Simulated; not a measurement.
# C3H3FSZn: single points with varied inputs

Aim: run C3H3FSZn under a spread of inputs, and see what each costs and gives.

Method: the settings change from run to run; program: unnamed code, Gaussian basis.

### 1 The molecule

The geometry comes from an earlier relaxation with PBE0-D4 in a triple-zeta def2 set; it is a stationary point, not always the lowest conformer.

SMILES `[F][Zn][C]1=CCS1`, 9 atoms, charge 0, spin multiplicity 1.

Atoms are counted from 1 here; the program's logs count them from 0.

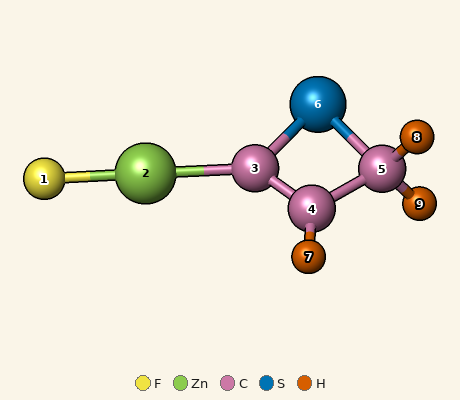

The structure; fluorine yellow, zinc green, carbon pink, sulfur blue, hydrogen orange; atoms are numbered from 1 in the order of the file.

### 2 RPBE/ANO-RCC-VTZP

Options: multiplicity 3, restricted open-shell orbitals, coordinates scaled by 1.25, D3(BJ) with three-body dispersion, the search for lower states set to full.

Input file in.yaml:

```yaml
crystal:
  periodic: [false, false, false]
  atoms:
    - {symbol: F, position_ang: [3.940360, -3.440087, -0.684554]}
    - {symbol: Zn, position_ang: [2.366923, -1.981111, -0.281807]}
    - {symbol: C, position_ang: [0.657313, -0.404876, 0.139715]}
    - {symbol: C, position_ang: [-0.719185, 0.081476, -0.693899]}
    - {symbol: C, position_ang: [-1.398570, 1.373323, 0.470537]}
    - {symbol: S, position_ang: [0.375665, 0.965690, 1.872746]}
    - {symbol: H, position_ang: [-1.222381, -0.330656, -1.882470]}
    - {symbol: H, position_ang: [-1.403877, 2.655861, 0.004140]}
    - {symbol: H, position_ang: [-2.596249, 1.080381, 1.055591]}
basis:
  gaussian: {orbitals: ANO-RCC-VTZP}
magnetization: {spin_polarized: false, initial_magnetization: 2}
hamiltonian: {xc: {name: RPBE}, dispersion: d3bjatm}
scf: {lower_state_search: full}
output: {forces: true}
```

Launch:

```sh
dft run in.yaml --threads 4 --pin off --events-out ev --progress --plain --max-ram 10444MiB
```

Output (excerpt; [...] marks lines left out):

```text
Functional definition: RPBE
  name "RPBE"
  cite "Hammer, Hansen & Nørskov, Phys. Rev. B 59, 7413 (1999) doi:10.1103/PhysRevB.59.7413"
  cite "Perdew, Burke & Ernzerhof, Phys. Rev. Lett. 77, 3865 (1996) doi:10.1103/PhysRevLett.77.3865"
[...]
1885 factors; their error is unknown
[...]
mean field -65606.56907143 eV, -2410.9969436454 hartree, gradient 8.8e-6 eV, S^2 2.000000; 20 other end points of the search recorded, 0 dependent functions left out
[...]
reference -65606.56915399 eV, -2410.9969466792 hartree; 39, 37 occupied and 216, 218 virtual orbitals, 1885 factors
Total energy: -65607.67790858 eV, -2411.0376926591 hartree
Relativity: scalar
Atom 0 at     3.940360    -3.440087    -0.684554 Å, force    -1.739378     1.640375     0.486554 eV/Å
Atom 1 at     2.366923    -1.981111    -0.281807 Å, force     0.647774    -0.760181    -0.406561 eV/Å
Atom 2 at     0.657313    -0.404876     0.139715 Å, force    -3.815196     2.047948    -1.262752 eV/Å
Atom 3 at    -0.719185     0.081476    -0.693899 Å, force     1.644734     0.153122     2.095728 eV/Å
Atom 4 at    -1.398570     1.373323     0.470537 Å, force    -0.453809    -0.385492    -1.087581 eV/Å
Atom 5 at     0.375665     0.965690     1.872746 Å, force    -1.589852    -0.814020    -3.023006 eV/Å
Atom 6 at    -1.222381    -0.330656    -1.882470 Å, force     1.475119     1.275390     3.584953 eV/Å
Atom 7 at    -1.403877     2.655861     0.004140 Å, force     0.175136    -3.878247     1.340967 eV/Å
Atom 8 at    -2.596249     1.080381     1.055591 Å, force     3.655471     0.721105    -1.728301 eV/Å
Dipole moment:    -1.290199     0.983545     0.010582 e Å
```

It took 97 s on 4 threads of Arm Neoverse V2, shared host; peak memory 1.4 GiB.

Largest force 4.510 eV/Å, dipole 7.79 D.

### 3 r2SCAN50/def2-SVP

Options: D4 dispersion, high accuracy.

Input file in.yaml:

```yaml
crystal:
  periodic: [false, false, false]
  atoms:
    - {symbol: F, position_ang: [3.152288, -2.752070, -0.547643]}
    - {symbol: Zn, position_ang: [1.893538, -1.584889, -0.225446]}
    - {symbol: C, position_ang: [0.525851, -0.323901, 0.111772]}
    - {symbol: C, position_ang: [-0.575348, 0.065181, -0.555119]}
    - {symbol: C, position_ang: [-1.118856, 1.098658, 0.376430]}
    - {symbol: S, position_ang: [0.300532, 0.772552, 1.498197]}
    - {symbol: H, position_ang: [-0.977905, -0.264525, -1.505976]}
    - {symbol: H, position_ang: [-1.123102, 2.124689, 0.003312]}
    - {symbol: H, position_ang: [-2.076999, 0.864305, 0.844473]}
basis:
  gaussian: {orbitals: def2-SVP}
hamiltonian: {xc: {name: r2SCAN50}, dispersion: d4}
accuracy: high
```

The command is unchanged.

Output (excerpt; [...] marks lines left out):

```text
Functional definition: r2SCAN50
  name "r2SCAN50"
  cite "Bursch, Neugebauer, Ehlert & Grimme, J. Chem. Phys. 156, 134105 (2022) doi:10.1063/5.0086040"
  cite "Furness, Kaplan, Ning, Perdew & Sun, J. Phys. Chem. Lett. 11, 8208 (2020) doi:10.1021/acs.jpclett.0c02405"
  cite "Furness, Kaplan, Ning, Perdew & Sun, J. Phys. Chem. Lett. 11, 9248 (2020) doi:10.1021/acs.jpclett.0c03077"
  parent r2scan
[...]
2598 factors; integrals over basis functions are off by at most 2.2e-8 eV
[...]
mean field -65108.85329766 eV, -2392.7062263231 hartree, gradient 2.8e-8 eV, S^2 0.000000; 0 other end points of the search recorded, 0 dependent functions left out
reference -65108.85329846 eV, -2392.7062263526 hartree; 38, 38 occupied and 82, 82 virtual orbitals, 2598 factors
Total energy: -65108.92779784 eV, -2392.7089641543 hartree
```

Wall time 8.5 s (4 threads of Arm Neoverse V2, shared host); peak memory 0.67 GiB.

### 4 r2SCAN0/cc-pVTZ

This run has a grid of angular degree 47, the search for lower states set to full.

in.yaml: that of step 3 with these lines changed.

```diff
@@ -13,4 +13,4 @@
 basis:
-  gaussian: {orbitals: def2-SVP}
-hamiltonian: {xc: {name: r2SCAN50}, dispersion: d4}
-accuracy: high
+  gaussian: {orbitals: cc-pVTZ, final_grid: {core_spheres: 20, valence_spheres: 16, degree: 47}}
+hamiltonian: {xc: {name: r2SCAN0}}
+scf: {lower_state_search: full}
```

Launched as before.

Output (excerpt; [...] marks lines left out):

```text
Functional definition: r2SCAN0
  name "r2SCAN0"
  cite "Bursch, Neugebauer, Ehlert & Grimme, J. Chem. Phys. 156, 134105 (2022) doi:10.1063/5.0086040"
  cite "Furness, Kaplan, Ning, Perdew & Sun, J. Phys. Chem. Lett. 11, 8208 (2020) doi:10.1021/acs.jpclett.0c02405"
  cite "Furness, Kaplan, Ning, Perdew & Sun, J. Phys. Chem. Lett. 11, 9248 (2020) doi:10.1021/acs.jpclett.0c03077"
  parent r2scan
[...]
1744 factors; their error is unknown
[...]
mean field -65129.19448281 eV, -2393.4537510898 hartree, gradient 5.1e-5 eV, S^2 0.000000; 2 other end points of the search recorded, 0 dependent functions left out
reference -65129.19449694 eV, -2393.4537516090 hartree; 38, 38 occupied and 226, 226 virtual orbitals, 1744 factors
Total energy: -65129.19449694 eV, -2393.4537516090 hartree
```

Run time: 15 s. Hardware: 4 threads of Arm Neoverse V2, shared host; peak memory 1 GiB.

### 5 RPBE/cc-pVDZ

Options: a grid of angular degree 47, D4 dispersion.

in.yaml: that of step 4 with these lines changed.

```diff
@@ -13,4 +13,4 @@
 basis:
-  gaussian: {orbitals: cc-pVTZ, final_grid: {core_spheres: 20, valence_spheres: 16, degree: 47}}
-hamiltonian: {xc: {name: r2SCAN0}}
-scf: {lower_state_search: full}
+  gaussian: {orbitals: cc-pVDZ, final_grid: {core_spheres: 20, valence_spheres: 16, degree: 47}}
+hamiltonian: {xc: {name: RPBE}, dispersion: d4}
+output: {forces: true}
```

Launched as before.

Output (excerpt; [...] marks lines left out):

```text
Functional definition: RPBE
  name "RPBE"
  cite "Hammer, Hansen & Nørskov, Phys. Rev. B 59, 7413 (1999) doi:10.1103/PhysRevB.59.7413"
  cite "Perdew, Burke & Ernzerhof, Phys. Rev. Lett. 77, 3865 (1996) doi:10.1103/PhysRevLett.77.3865"
[...]
1593 factors; their error is unknown
[...]
mean field -65130.16948296 eV, -2393.4895816843 hartree, gradient 2.7e-5 eV, S^2 0.000000; 0 other end points of the search recorded, 0 dependent functions left out
[...]
reference -65130.16953466 eV, -2393.4895835842 hartree; 38, 38 occupied and 94, 94 virtual orbitals, 1593 factors
Total energy: -65131.03576663 eV, -2393.5214170219 hartree
Atom 0 at     3.152288    -2.752070    -0.547643 Å, force     0.313857    -0.292898    -0.082090 eV/Å
Atom 1 at     1.893538    -1.584889    -0.225446 Å, force    -0.108922     0.117225     0.050503 eV/Å
Atom 2 at     0.525851    -0.323901     0.111772 Å, force     0.909997    -0.587799     0.152321 eV/Å
Atom 3 at    -0.575348     0.065181    -0.555119 Å, force    -0.835719     0.079442    -0.829866 eV/Å
Atom 4 at    -1.118856     1.098658     0.376430 Å, force    -0.128554    -0.013660    -0.164153 eV/Å
Atom 5 at     0.300532     0.772552     1.498197 Å, force     0.571929     0.434666     1.300125 eV/Å
Atom 6 at    -0.977905    -0.264525    -1.505976 Å, force    -0.215548    -0.175460    -0.507009 eV/Å
Atom 7 at    -1.123102     2.124689     0.003312 Å, force    -0.002241     0.550977    -0.181376 eV/Å
Atom 8 at    -2.076999     0.864305     0.844473 Å, force    -0.504799    -0.112494     0.261544 eV/Å
Dipole moment:    -0.483177     0.275555    -0.134658 e Å
```

It took 2.5 s on 4 threads of Arm Neoverse V2, shared host; peak memory 0.25 GiB.

Largest force 1.485 eV/Å, dipole 2.75 D.

### 6 B2PLYP/def2-TZVP

Options: coordinates scaled by 1.05.

Input file in.yaml:

```yaml
crystal:
  periodic: [false, false, false]
  atoms:
    - {symbol: F, position_ang: [3.309902, -2.889673, -0.575025]}
    - {symbol: Zn, position_ang: [1.988215, -1.664133, -0.236718]}
    - {symbol: C, position_ang: [0.552143, -0.340096, 0.117361]}
    - {symbol: C, position_ang: [-0.604116, 0.068440, -0.582875]}
    - {symbol: C, position_ang: [-1.174799, 1.153591, 0.395251]}
    - {symbol: S, position_ang: [0.315559, 0.811179, 1.573107]}
    - {symbol: H, position_ang: [-1.026800, -0.277751, -1.581275]}
    - {symbol: H, position_ang: [-1.179257, 2.230923, 0.003477]}
    - {symbol: H, position_ang: [-2.180849, 0.907520, 0.886697]}
basis:
  gaussian: {orbitals: def2-TZVP}
hamiltonian: {xc: {name: B2PLYP}}
output: {forces: true}
```

Launched as before.

Output (excerpt; [...] marks lines left out):

```text
Functional definition: B2PLYP
  name "B2PLYP"
  cite "Grimme, J. Chem. Phys. 124, 034108 (2006) doi:10.1063/1.2148954"
  cite "Becke, Phys. Rev. A 38, 3098 (1988) doi:10.1103/PhysRevA.38.3098"
  cite "Lee, Yang & Parr, Phys. Rev. B 37, 785 (1988) doi:10.1103/PhysRevB.37.785"
[...]
1590 factors; integrals over basis functions are off by at most 1.1e-3 eV
[...]
mean field -65105.81911109 eV, -2392.5947220234 hartree, gradient 7.1e-6 eV, S^2 0.000000; 0 other end points of the search recorded, 0 dependent functions left out
14 core orbitals not correlated: weight in the atoms' cores, before any rotation towards them, 1.000 or more for the frozen orbitals, at most 0.000 for the correlated occupied ones
reference -65105.81929214 eV, -2392.5947286769 hartree; 24, 24 occupied and 189, 189 virtual orbitals, 1590 factors
second order -51.56338297 eV of doubles, -0.00000000 eV of singles
[...]
Total energy: -65119.74140554 eV, -2393.1063569077 hartree
Atom 0 at     3.309902    -2.889673    -0.575025 Å, force    -1.108560     1.027434     0.283934 eV/Å
Atom 1 at     1.988215    -1.664133    -0.236718 Å, force     0.211128    -0.195234    -0.056253 eV/Å
Atom 2 at     0.552143    -0.340096     0.117361 Å, force    -1.803291     0.882529    -0.725131 eV/Å
Atom 3 at    -0.604116     0.068440    -0.582875 Å, force     1.183594    -0.120607     1.162006 eV/Å
Atom 4 at    -1.174799     1.153591     0.395251 Å, force    -0.023368    -0.224440    -0.358977 eV/Å
Atom 5 at     0.315559     0.811179     1.573107 Å, force    -0.701062    -0.603450    -1.698869 eV/Å
Atom 6 at    -1.026800    -0.277751    -1.581275 Å, force     0.649511     0.513928     1.507581 eV/Å
Atom 7 at    -1.179257     2.230923     0.003477 Å, force     0.082464    -1.583315     0.572240 eV/Å
Atom 8 at    -2.180849     0.907520     0.886697 Å, force     1.509584     0.303155    -0.686531 eV/Å
Dipole moment:    -0.594542     0.350096    -0.149099 e Å
```

It took 14 s on 4 threads of Arm Neoverse V2, shared host; peak memory 0.8 GiB.

Largest force 2.135 eV/Å, dipole 3.39 D.

(Part 1 of 2 ends here.)
